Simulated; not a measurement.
## Magnetic state of EuAsPt from several starts

A self-consistent run ends on one state, which hangs on the start. Several orders of EuAsPt are therefore started and their energies compared.

Method: LDA with U = 6 eV on Eu f; plane-wave spin-polarised DFT, collinear, default PAW files, self-consistent single point.

The experiments to compare with:

For EuPtAs, tetragonal LaPtSi-type (Pb-flux-grown single crystal, field-polarised state, 2 K), “Complex magnetic phase diagram in noncentrosymmetric EuPtAs” (2021, arxiv:2111.03879) gives, by isothermal magnetisation: moment (saturated moment per Eu, field along c above 8.2 T) 7 μB [Field-polarised saturation moment along c, not the zero-field ordered moment of the …].

Most raw output is cut from this account.

### Step 1. Set-up

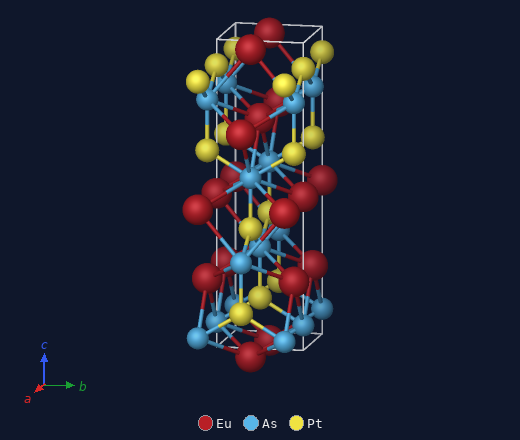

Start, viewed slightly off an axis; europium red, arsenic blue, platinum yellow. 2×1×1 cells are drawn. This picture shows the conventional cell, with its axes. Some periodic images of atoms are drawn too.

### Step 2. Order 1, typed as ferro ++

The first start has every moment pointing the same way.

File input.yaml:

```yaml
crystal:
  lattice:
    - [-2.1158131556, 2.1158131556, 7.4732050028]
    - [2.1158131556, -2.1158131556, 7.4732050028]
    - [2.1158131556, 2.1158131556, -7.4732050028]
  atoms:
    - { symbol: Eu, position: [0.74953758, 0.74953758, 0.0], spin: 7.0 }
    - { symbol: Eu, position: [0.49953758, 0.99953758, 0.5], spin: 7.0 }
    - { symbol: As, position: [0.33150603, 0.33150603, 0.0] }
    - { symbol: As, position: [0.08150603, 0.58150603, 0.5] }
    - { symbol: Pt, position: [0.91603045, 0.41603045, 0.5] }
    - { symbol: Pt, position: [0.16603045, 0.16603045, 0.0] }
magnetization:
  spin_polarized: true
kpoints:
  mp_grid: { grid: [14, 14, 14] }
hamiltonian:
  xc: lda
  hubbard:
    sites: [{ species: Eu, l: f, u_eff: 6.0 }]
    projectors: ortho-atomic
scf:
  occupations: { method: fermi_dirac, width: 0.1 }
  lower_state_search: "off"
checkpoint:
  write: ground.run
  compress: false
  write_wavefunctions: false
  write_every: 100000
```

Command:

```console
$ dft run input.yaml --threads 8 --pin off --max-ram 15360MiB --backend cpu --events-out ev --progress --plain --runs-dir out
```

The job ended after 67 s (8 threads of Intel Xeon 6975P-C (Granite Rapids), shared host; peak memory 3.6 GiB).

Site moment by atom:

```tsv
atom	site moment (μB)
Eu1	6.89
Eu2	6.89
As3	-0.02
As4	-0.02
Pt5	-0.03
Pt6	-0.03
```

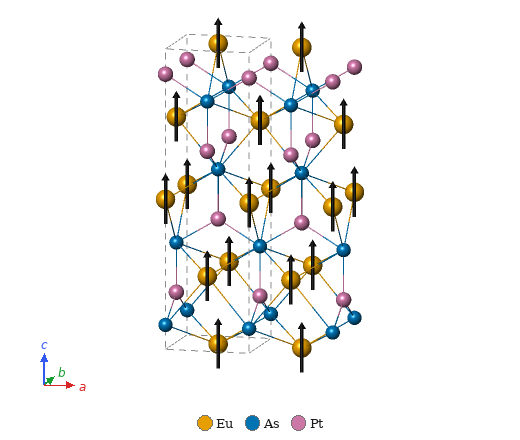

Site moment as arrows, the longest 6.89 μB. Up and down stand for the sign. Arrows give size and sign along the axis of quantisation, drawn up and down the page. 2×1×1 conventional cells are drawn. Some periodic images of atoms are drawn too.

The run ends ferromagnetic, with moments up to 6.89 μB.

### Step 3. Start 2: antiferro q=(0,0,1/2) +−+−

Wavevectors q are in fractions of the reciprocal vectors of the first cell as typed.

Now an order with opposed moments, at the same cutoff and smearing.

This order needs a doubled cell of 12 atoms.

input.yaml, the sections that differ from step 2:

```yaml
crystal:
  lattice:
    - [-2.1158131556, 2.1158131556, 7.4732050028]
    - [2.1158131556, -2.1158131556, 7.4732050028]
    - [4.2316263112, 4.2316263112, -14.9464100056]
  atoms:
    - { symbol: Eu, position: [0.74953758, 0.74953758, 0.0], spin: 7.0 }
    - { symbol: Eu, position: [0.74953758, 0.74953758, 0.5], spin: -7.0 }
    - { symbol: Eu, position: [0.49953758, 0.99953758, 0.25], spin: 7.0 }
    - { symbol: Eu, position: [0.49953758, 0.99953758, 0.75], spin: -7.0 }
    - { symbol: As, position: [0.33150603, 0.33150603, 0.0] }
    - { symbol: As, position: [0.33150603, 0.33150603, 0.5] }
    - { symbol: As, position: [0.08150603, 0.58150603, 0.25] }
    - { symbol: As, position: [0.08150603, 0.58150603, 0.75] }
    - { symbol: Pt, position: [0.91603045, 0.41603045, 0.25] }
    - { symbol: Pt, position: [0.91603045, 0.41603045, 0.75] }
    - { symbol: Pt, position: [0.16603045, 0.16603045, 0.0] }
    - { symbol: Pt, position: [0.16603045, 0.16603045, 0.5] }
kpoints:
  mp_grid: { grid: [14, 14, 7] }
# magnetization, hamiltonian, scf, checkpoint: as in step 2
```

It took 7.5 min on 8 threads; peak memory 15 GiB.

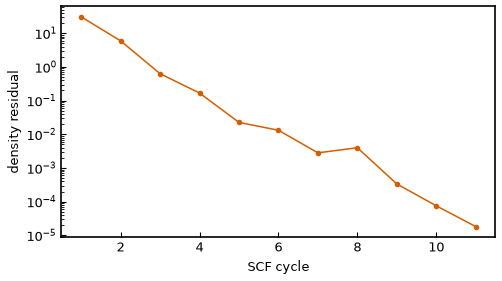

Residual by cycle in this run.

The run was cut off at its time limit.

After 11 cycles the residual stands at 1.8e-5.

The program's message: “Error: SIGTERM received: cancelled by the caller after 11 completed SCF iterations”

### Step 4. Run 3 (antiferro +−)

A self-consistent run from these starting moments shows which magnetic state they lead to.

input.yaml, the sections that differ from step 3:

```yaml
crystal:
  lattice:
    - [-2.1158131556, 2.1158131556, 7.4732050028]
    - [2.1158131556, -2.1158131556, 7.4732050028]
    - [2.1158131556, 2.1158131556, -7.4732050028]
  atoms:
    - { symbol: Eu, position: [0.74953758, 0.74953758, 0.0], spin: 7.0 }
    - { symbol: Eu, position: [0.49953758, 0.99953758, 0.5], spin: -7.0 }
    - { symbol: As, position: [0.33150603, 0.33150603, 0.0] }
    - { symbol: As, position: [0.08150603, 0.58150603, 0.5] }
    - { symbol: Pt, position: [0.91603045, 0.41603045, 0.5] }
    - { symbol: Pt, position: [0.16603045, 0.16603045, 0.0] }
kpoints:
  mp_grid: { grid: [14, 14, 14] }
# magnetization, hamiltonian, scf, checkpoint: as in step 3
```

Run time: 1.8 min. Hardware: 8 threads; peak memory 6.1 GiB; 14 min of CPU time.

Site moment by atom:

```tsv
atom	site moment (μB)
Eu1	6.89
Eu2	-6.89
As3	-0.01
As4	0.01
Pt5	0.01
Pt6	-0.01
```

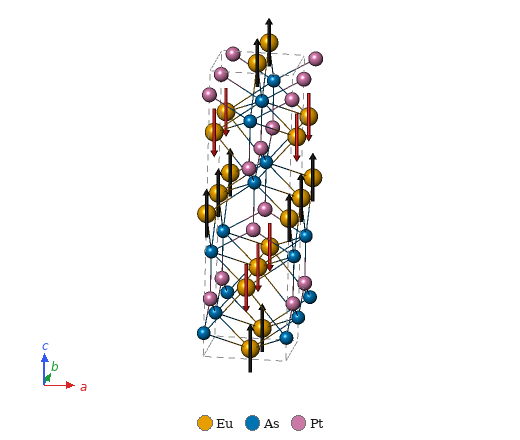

Site moment as arrows, the longest 6.89 μB. Up and down stand for the sign. Arrows give size and sign along the axis of quantisation, drawn up and down the page. The two directions have two colours. 1×2×1 conventional cells are drawn. Some periodic images of atoms are drawn too.

The run ends antiferromagnetic, with moments up to 6.89 μB.

### Step 5. Order 4, typed as antiferro q=(0,1/2,0) +−+−

The density is converged from the given moments; the state reached depends on that start.

The cell is doubled to 12 atoms to hold this order.

input.yaml, the sections that differ from step 4:

```yaml
crystal:
  lattice:
    - [-2.1158131556, 2.1158131556, 7.4732050028]
    - [4.2316263112, -4.2316263112, 14.9464100056]
    - [2.1158131556, 2.1158131556, -7.4732050028]
  atoms:
    - { symbol: Eu, position: [0.74953758, 0.37476879, 0.0], spin: 7.0 }
    - { symbol: Eu, position: [0.74953758, 0.87476879, 0.0], spin: -7.0 }
    - { symbol: Eu, position: [0.49953758, 0.49976879, 0.5], spin: 7.0 }
    - { symbol: Eu, position: [0.49953758, 0.99976879, 0.5], spin: -7.0 }
    - { symbol: As, position: [0.33150603, 0.165753015, 0.0] }
    - { symbol: As, position: [0.33150603, 0.665753015, 0.0] }
    - { symbol: As, position: [0.08150603, 0.290753015, 0.5] }
    - { symbol: As, position: [0.08150603, 0.790753015, 0.5] }
    - { symbol: Pt, position: [0.91603045, 0.208015225, 0.5] }
    - { symbol: Pt, position: [0.91603045, 0.708015225, 0.5] }
    - { symbol: Pt, position: [0.16603045, 0.083015225, 0.0] }
    - { symbol: Pt, position: [0.16603045, 0.583015225, 0.0] }
kpoints:
  mp_grid: { grid: [14, 7, 14] }
# magnetization, hamiltonian, scf, checkpoint: as in step 4
```

Run time: 6.3 min. Hardware: 8 threads; peak memory 14 GiB.

The run ends antiferromagnetic, with moments up to 6.90 μB, 0.328 meV an atom below the first run in free energy.

### Step 6. Run 5 (antiferro q=(1/2,1/2,1/2) +−+−)

The cell is doubled to 12 atoms to hold this order.

This run holds the same structure in another cell (a 8.050 → 16.100 Å, b 16.100 → 14.946 Å, c 8.050 → 4.232 Å, α 149.5 → 90.0°, β 149.5 → 74.8°, γ 43.6 → 21.8°).

input.yaml, the sections that differ from step 5:

```yaml
crystal:
  lattice:
    - [-4.2316263112, 4.2316263112, 14.9464100056]
    - [0.0, 0.0, 14.9464100056]
    - [0.0, 4.2316263112, 0.0]
  atoms:
    - { symbol: Eu, position: [0.0, 0.74953758, 0.0], spin: 7.0 }
    - { symbol: Eu, position: [0.5, 0.74953758, 0.0], spin: -7.0 }
    - { symbol: Eu, position: [0.5, 0.99953758, 0.5], spin: 7.0 }
    - { symbol: Eu, position: [0.0, 0.99953758, 0.5], spin: -7.0 }
    - { symbol: As, position: [0.0, 0.33150603, 0.0] }
    - { symbol: As, position: [0.5, 0.33150603, 0.0] }
    - { symbol: As, position: [0.5, 0.58150603, 0.5] }
    - { symbol: As, position: [0.0, 0.58150603, 0.5] }
    - { symbol: Pt, position: [0.0, 0.41603045, 0.5] }
    - { symbol: Pt, position: [0.5, 0.41603045, 0.5] }
    - { symbol: Pt, position: [0.0, 0.16603045, 0.0] }
    - { symbol: Pt, position: [0.5, 0.16603045, 0.0] }
kpoints:
  mp_grid: { grid: [7, 14, 14] }
# magnetization, hamiltonian, scf, checkpoint: as in step 5
```

Wall time 2.8 min (8 threads); peak memory 12 GiB; 21 min of CPU time.

The run ends antiferromagnetic, with moments up to 6.89 μB.

### Step 7. Ranking

Lowest of the starts tried; no proof of the ground state. Ranking, by row:

```tsv
typed order	final state	order kept	energy over the lowest (meV an atom)	energy (meV a magnetic atom)	largest moment (μB)	net moment (μB a cell)	atoms
antiferro q=(0,1/2,0) +-+-	antiferromagnetic	yes	0	0	6.897	0	12
antiferro +-	antiferromagnetic	yes	0.327	0.98	6.894	0	6
ferro ++	ferromagnetic	yes	0.328	0.984	6.891	13.96	6
antiferro q=(1/2,1/2,1/2) +-+-	antiferromagnetic	yes	0.337	1.012	6.894	0	12
```

### Step 8. Results

```json
{"lowest state found": "antiferromagnetic (typed antiferro q=(0,1/2,0) +−+−)", "largest site moment in that state": "6.90 μB", "net moment a cell in that state": "0 μB", "next state": "antiferromagnetic, 0.980 meV a magnetic atom higher"}
```

Of the runs that finished, the antiferromagnetic state from the start «antiferro q=(0,1/2,0) +−+−» lies lowest, with moments up to 6.90 μB, 0.98 meV a magnetic atom below the next, another antiferromagnetic state. The two lowest states lie so close that the mesh, the functional or spin–orbit coupling could swap them. The moments on Eu change by no more than 1 % between the orders, so they keep their size. Not in the ranking, since the run did not finish: «antiferro q=(0,0,1/2) +−+−». These are free energies at a smearing of 0.1 eV; extrapolated to zero width the step to the next state is 1.14 meV a magnetic atom.

Caveats: Only free energies at a smearing of 0.1 eV are compared; with states at the Fermi level the differences shift at zero width. Only 4 distinct collinear end states were compared; further patterns, canted and longer-period orders are not in the ranking. Computed site moments are spin alone, and a bulk measurement is set against the net moment of the parallel state; measured ones hold the orbital part as well. The cell is a computed entry of a database, at its computed volume; whether it is the phase that this substance takes at low temperature was not checked, so the results belong to this structure alone. The program's own search for lower states was off in the run that this rests on. The 4f shell is half filled, so it carries no orbital moment to first order.

Calculation against experiment:

| quantity | measured | LDA with U = 6 eV on Eu f |
| --- | --- | --- |
| moment (net of the parallel state, a Eu) (μB) | 7 | 6.98 (-0.3 %) |

Measured values from arxiv:2111.03879 (2021).

Verdict: The moment is off by -0.3 %. No cell relaxation is part of this session.

[Logs and program files are shortened in this print: banners, set-up blocks, solver, clock and traceback lines can be left out without a mark of their own.]

[Logs are printed without paths, hosts, clocks, repeated set-up lines and the standing remarks that a program may print on its own settings, such as how far it seeks lower states.]

[Hosts, paths, dates, database ids (printed as entryN), source tags and the programs' standing remarks are cut or masked in the printed files.]

[Where a cell is said to come from a database of computed structures, the database is the Materials Project.]
